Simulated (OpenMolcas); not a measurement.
# Multiconfigurational calculation for Mn³⁺

Mn³⁺, among 6 point charges of −1 e at 1.67 Å, octahedron (Oh), whose field is part of the energies. Computed at this level: state-averaged SS-CASPT2, IPEA shift 0.25, imaginary shift 0.1 hartree, closed shells 3s 3p correlated, active space 4 electrons in the shell 3d, basis ANO-RCC-VDZP, DKH2 scalar Hamiltonian, spin-orbit coupling by RASSI with atomic mean-field integrals (OpenMolcas).

Input file:
```
&GATEWAY
Coord
1

Mn 0.0 0.0 0.0
Basis=ANO-RCC-VDZP
Group=XYZ
NoMove
AngMom=0.0 0.0 0.0
AMFI
XField
3 Angstrom 0
1.670000 0.000000 0.000000 -1.000000
0.000000 1.670000 0.000000 -1.000000
0.000000 0.000000 1.670000 -1.000000
&SEWARD
&RASSCF
FileOrb=start.orb
Symmetry=1
Spin=5
nActEl=4 0 0
Inactive=3 6
Ras2=5 0
CIRoot=5 5 1
SDav=5
CIMx=300
Iter=120 100
PrWF=0.3
OrbListing=Nothing
MaxOrb=0
>>> COPY $Project.JobIph JOB001
&RASSCF
FileOrb=start.orb
Symmetry=1
Spin=3
nActEl=4 0 0
Inactive=3 6
Ras2=5 0
CIRoot=45 45 1
SDav=45
CIMx=300
Iter=120 100
PrWF=0.3
OrbListing=Nothing
MaxOrb=0
>>> COPY $Project.JobIph JOB002
&RASSCF
FileOrb=start.orb
Symmetry=1
Spin=1
nActEl=4 0 0
Inactive=3 6
Ras2=5 0
CIRoot=50 50 1
SDav=50
CIMx=300
Iter=120 100
PrWF=0.3
OrbListing=Nothing
MaxOrb=0
>>> COPY $Project.JobIph JOB003
&RASSI
NrOfJobIphs=3 5 45 50
1 2 3 4 5
1 2 3 4 5 6 7 8 9 10 11 12 13 14 15 16 17 18 19 20 21 22 23 24 25 26 27
28 29 30 31 32 33 34 35 36 37 38 39 40 41 42 43 44 45
1 2 3 4 5 6 7 8 9 10 11 12 13 14 15 16 17 18 19 20 21 22 23 24 25 26 27
28 29 30 31 32 33 34 35 36 37 38 39 40 41 42 43 44 45 46 47 48 49 50
IphNames
JOB001
JOB002
JOB003
EJob
SpinOrbit
DIPRint=1.0
SOCoupling=1000.0
Subsets=2
Property=9
'ANGMOM' 1 'ANGMOM' 2 'ANGMOM' 3 'MLTPL  1' 1 'MLTPL  1' 2 'MLTPL  1' 3
'AMFI' 1 'AMFI' 2 'AMFI' 3
SOProperty=3
'ANGMOM' 1 'ANGMOM' 2 'ANGMOM' 3
>>> COPY JOB001 $Project.JobIph
&CASPT2
Multistate=5 1 2 3 4 5
NoMult
Frozen=2 3
IPEA=0.25
Imaginary=0.1
MaxIter=60
WThr=0.0 0.3 0.05
PrWF=0.5
NoMix
>>> COPY JOB002 $Project.JobIph
&CASPT2
Multistate=45 1 2 3 4 5 6 7 8 9 10 11 12 13 14 15 16 17 18 19 20 21 22
23 24 25 26 27 28 29 30 31 32 33 34 35 36 37 38 39 40 41 42 43 44 45
NoMult
Frozen=2 3
IPEA=0.25
Imaginary=0.1
MaxIter=60
WThr=0.0 0.3 0.05
PrWF=0.5
NoMix
>>> COPY JOB003 $Project.JobIph
&CASPT2
Multistate=50 1 2 3 4 5 6 7 8 9 10 11 12 13 14 15 16 17 18 19 20 21 22
23 24 25 26 27 28 29 30 31 32 33 34 35 36 37 38 39 40 41 42 43 44 45 46
47 48 49 50
NoMult
Frozen=2 3
IPEA=0.25
Imaginary=0.1
MaxIter=60
WThr=0.0 0.3 0.05
PrWF=0.5
NoMix
```

The file start.orb holds starting orbitals from an earlier step. A driver script formed the levels outside the program, from RASSI's spin-orbit matrix and the CASPT2 energies (for multi-state variants, the effective Hamiltonian), averaged over the components of each term or state. The log and the time are those of the CASPT2 step.

Run as:
```bash
OMP_NUM_THREADS=1 MOLCAS_MEM=1689 MOLCAS_PROJECT=a pymolcas a.inp > a.log  # once for each step of the input, in one work folder
```

Output (extracts):
```
--- CASPT2 ---
Orbital specifications:
      -----------------------

      Symmetry species                           1   2
                                                ag  au
      Frozen orbitals                            2   3
      Inactive orbitals                          1   3
      Active orbitals                            5   0
      Secondary orbitals                         7  13
      Deleted orbitals                           0   0
      Number of basis functions                 15  19
Type of calculation                        SS-CASPT2
      Fock operator                              state-specific
      IPEA shift                                 0.25
      Real shift                                 0.00
      Imaginary shift                            0.10
      The input orbitals will be transformed to quasi-canonical
Reference energy:       -1161.1222862820
      E2 (Non-variational):      -0.2619843688
      Shift correction:          -0.0000772131
      E2 (Variational):          -0.2620615819
      Total energy:           -1161.3843478639
      Residual norm:              0.0000008677
      Reference weight:           0.96027
      Contributions to the CASPT2 correlation energy
      Active & Virtual Only:         -0.0330335067
      One Inactive Excited:          -0.1274816129
      Two Inactive Excited:          -0.1014692492
Reference energy:       -1161.1222862820
      E2 (Non-variational):      -0.2619180755
      Shift correction:          -0.0000771154
      E2 (Variational):          -0.2619951910
      Total energy:           -1161.3842814730
      Residual norm:              0.0000008068
      Reference weight:           0.96030
      Contributions to the CASPT2 correlation energy
      Active & Virtual Only:         -0.0330339344
      One Inactive Excited:          -0.1274130464
      Two Inactive Excited:          -0.1014710947
::    CASPT2 Root  1     Total energy:  -1161.38434786
::    CASPT2 Root  2     Total energy:  -1161.38428147
::    CASPT2 Root  3     Total energy:  -1161.36330445
::    CASPT2 Root  4     Total energy:  -1161.36330445
::    CASPT2 Root  5     Total energy:  -1161.36330445
--- CASPT2 ---
Orbital specifications:
      -----------------------

      Symmetry species                           1   2
                                                ag  au
      Frozen orbitals                            2   3
      Inactive orbitals                          1   3
      Active orbitals                            5   0
      Secondary orbitals                         7  13
      Deleted orbitals                           0   0
      Number of basis functions                 15  19
Type of calculation                        SS-CASPT2
      Fock operator                              state-specific
      IPEA shift                                 0.25
      Real shift                                 0.00
      Imaginary shift                            0.10
      The input orbitals will be transformed to quasi-canonical
Reference energy:       -1161.0258739173
      E2 (Non-variational):      -0.2661960260
      Shift correction:          -0.0000860378
      E2 (Variational):          -0.2662820638
      Total energy:           -1161.2921559811
      Residual norm:              0.0000002397
      Reference weight:           0.95912
      Contributions to the CASPT2 correlation energy
      Active & Virtual Only:         -0.0350627865
      One Inactive Excited:          -0.1309751119
      Two Inactive Excited:          -0.1001581277
Reference energy:       -1161.0258739173
      E2 (Non-variational):      -0.2662734585
      Shift correction:          -0.0000860819
      E2 (Variational):          -0.2663595403
      Total energy:           -1161.2922334576
      Residual norm:              0.0000002397
      Reference weight:           0.95909
      Contributions to the CASPT2 correlation energy
      Active & Virtual Only:         -0.0350657514
      One Inactive Excited:          -0.1310461230
      Two Inactive Excited:          -0.1001615840
::    CASPT2 Root  1     Total energy:  -1161.29215598
::    CASPT2 Root  2     Total energy:  -1161.29223346
::    CASPT2 Root  3     Total energy:  -1161.29219698
::    CASPT2 Root  4     Total energy:  -1161.28122814
::    CASPT2 Root  5     Total energy:  -1161.28117933
::    CASPT2 Root  6     Total energy:  -1161.28256219
::    CASPT2 Root  7     Total energy:  -1161.28260101
::    CASPT2 Root  8     Total energy:  -1161.28254934
::    CASPT2 Root  9     Total energy:  -1161.27791986
::    CASPT2 Root 10     Total energy:  -1161.27780818
::    CASPT2 Root 11     Total energy:  -1161.27775075
::    CASPT2 Root 12     Total energy:  -1161.27495852
::    CASPT2 Root 13     Total energy:  -1161.26044469
::    CASPT2 Root 14     Total energy:  -1161.26051588
::    CASPT2 Root 15     Total energy:  -1161.26016111
::    CASPT2 Root 16     Total energy:  -1161.26579603
::    CASPT2 Root 17     Total energy:  -1161.25724826
::    CASPT2 Root 18     Total energy:  -1161.25732535
::    CASPT2 Root 19     Total energy:  -1161.25727280
::    CASPT2 Root 20     Total energy:  -1161.25455668
::    CASPT2 Root 21     Total energy:  -1161.25456552
::    CASPT2 Root 22     Total energy:  -1161.24958618
::    CASPT2 Root 23     Total energy:  -1161.24961848
::    CASPT2 Root 24     Total energy:  -1161.24945994
::    CASPT2 Root 25     Total energy:  -1161.23426902
::    CASPT2 Root 26     Total energy:  -1161.23445051
::    CASPT2 Root 27     Total energy:  -1161.23430602
::    CASPT2 Root 28     Total energy:  -1161.23531046
::    CASPT2 Root 29     Total energy:  -1161.23531201
::    CASPT2 Root 30     Total energy:  -1161.23511370
--- CASPT2 ---
Orbital specifications:
      -----------------------

      Symmetry species                           1   2
                                                ag  au
      Frozen orbitals                            2   3
      Inactive orbitals                          1   3
      Active orbitals                            5   0
      Secondary orbitals                         7  13
      Deleted orbitals                           0   0
      Number of basis functions                 15  19
Type of calculation                        SS-CASPT2
      Fock operator                              state-specific
      IPEA shift                                 0.25
      Real shift                                 0.00
      Imaginary shift                            0.10
      The input orbitals will be transformed to quasi-canonical
Reference energy:       -1160.9731848201
      E2 (Non-variational):      -0.2706521271
      Shift correction:          -0.0000868411
      E2 (Variational):          -0.2707389681
      Total energy:           -1161.2439237883
      Residual norm:              0.0000001754
      Reference weight:           0.95832
      Contributions to the CASPT2 correlation energy
      Active & Virtual Only:         -0.0355202940
      One Inactive Excited:          -0.1350714969
      Two Inactive Excited:          -0.1000603361
Reference energy:       -1160.9731848201
      E2 (Non-variational):      -0.2705769189
      Shift correction:          -0.0000869284
      E2 (Variational):          -0.2706638474
      Total energy:           -1161.2438486675
      Residual norm:              0.0000001761
      Reference weight:           0.95833
      Contributions to the CASPT2 correlation energy
      Active & Virtual Only:         -0.0355170039
      One Inactive Excited:          -0.1350137508
      Two Inactive Excited:          -0.1000461642
::    CASPT2 Root  1     Total energy:  -1161.24392379
::    CASPT2 Root  2     Total energy:  -1161.24384867
::    CASPT2 Root  3     Total energy:  -1161.24461062
::    CASPT2 Root  4     Total energy:  -1161.24140083
::    CASPT2 Root  5     Total energy:  -1161.24175803
::    CASPT2 Root  6     Total energy:  -1161.23132022
::    CASPT2 Root  7     Total energy:  -1161.23440267
::    CASPT2 Root  8     Total energy:  -1161.23438158
::    CASPT2 Root  9     Total energy:  -1161.23490310
::    CASPT2 Root 10     Total energy:  -1161.23736844
::    CASPT2 Root 11     Total energy:  -1161.22944122
::    CASPT2 Root 12     Total energy:  -1161.22932937
::    CASPT2 Root 13     Total energy:  -1161.22959066
::    CASPT2 Root 14     Total energy:  -1161.20976105
::    CASPT2 Root 15     Total energy:  -1161.20972084
::    CASPT2 Root 16     Total energy:  -1161.20963882
::    CASPT2 Root 17     Total energy:  -1161.21745894
::    CASPT2 Root 18     Total energy:  -1161.21729422
::    CASPT2 Root 19     Total energy:  -1161.20875281
::    CASPT2 Root 20     Total energy:  -1161.19014729
::    CASPT2 Root 21     Total energy:  -1161.19097299
::    CASPT2 Root 22     Total energy:  -1161.19144059
::    CASPT2 Root 23     Total energy:  -1161.19868491
::    CASPT2 Root 24     Total energy:  -1161.19795490
::    CASPT2 Root 25     Total energy:  -1161.17273119
::    CASPT2 Root 26     Total energy:  -1161.17326119
::    CASPT2 Root 27     Total energy:  -1161.17360406
::    CASPT2 Root 28     Total energy:  -1161.17320303
::    CASPT2 Root 29     Total energy:  -1161.15869348
::    CASPT2 Root 30     Total energy:  -1161.15864441
```

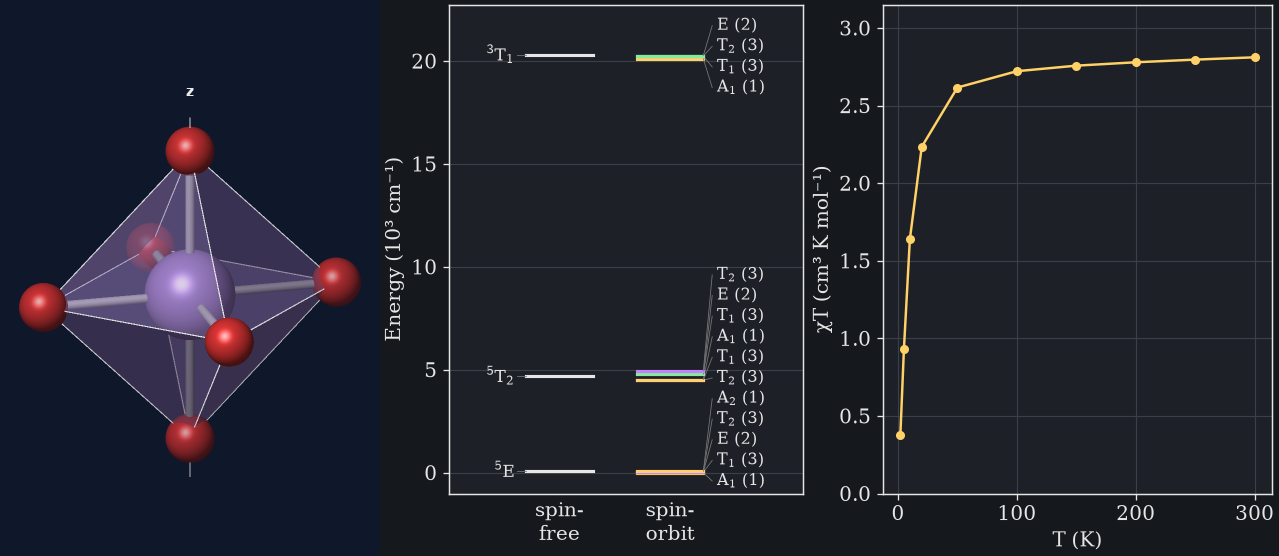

Mn³⁺ (3d⁴) among 6 point charges of −1 e at 1.67 Å, arranged as: octahedron (Oh), with its levels and susceptibility. Labels give the representation in O, Td, D4 or D3 as the site allows (double group for half-integer spin) where it could be assigned and, in brackets, the degeneracy; spin-free states, where drawn, share the zero of the spin-orbit levels. Powder susceptibility by Van Vleck's formula. The ground level is A₁, non-degenerate, 100 % from states of spin multiplicity 5. The next level lies at 19 cm⁻¹ (T₁). The lowest spin-free state is ⁵E, from the free-ion D term; of the same spin there follows at 4,610 cm⁻¹ (⁵T₂) above it. χT is 0.375 cm³ K mol⁻¹ at 2 K and 2.81 at 300 K, an effective moment of 4.74 μB.

Summary:

- outcome: converged; degenerate states are split by up to 284 cm⁻¹
- energy of the lowest spin-free term: −1161.38431 hartree
- energy of the lowest spin-orbit level: −1161.38468 hartree
- CASPT2 correlation energy: −0.2620 hartree
- largest spread among components of a term: 283.8 cm⁻¹
- lowest reference weight: 0.945
- hardware: 1 thread of Arm Neoverse V2, 24 GiB of memory available, shared host
- wall time: 5.1 s
- peak memory: 0.35 GiB

Notes:

The components of ¹T1, which symmetry makes degenerate, are split by 284 cm⁻¹ in CASPT2, and those of 11 more by over 50 cm⁻¹. This is an artefact; the levels of such states rest on averages and are uncertain by about as much. To bear in mind: orbital doublet at a regular site, Jahn-Teller distortion not allowed for; point charges lack covalency, field too small at true ligand charges; small active space favours high spin, ground spin may be wrong.
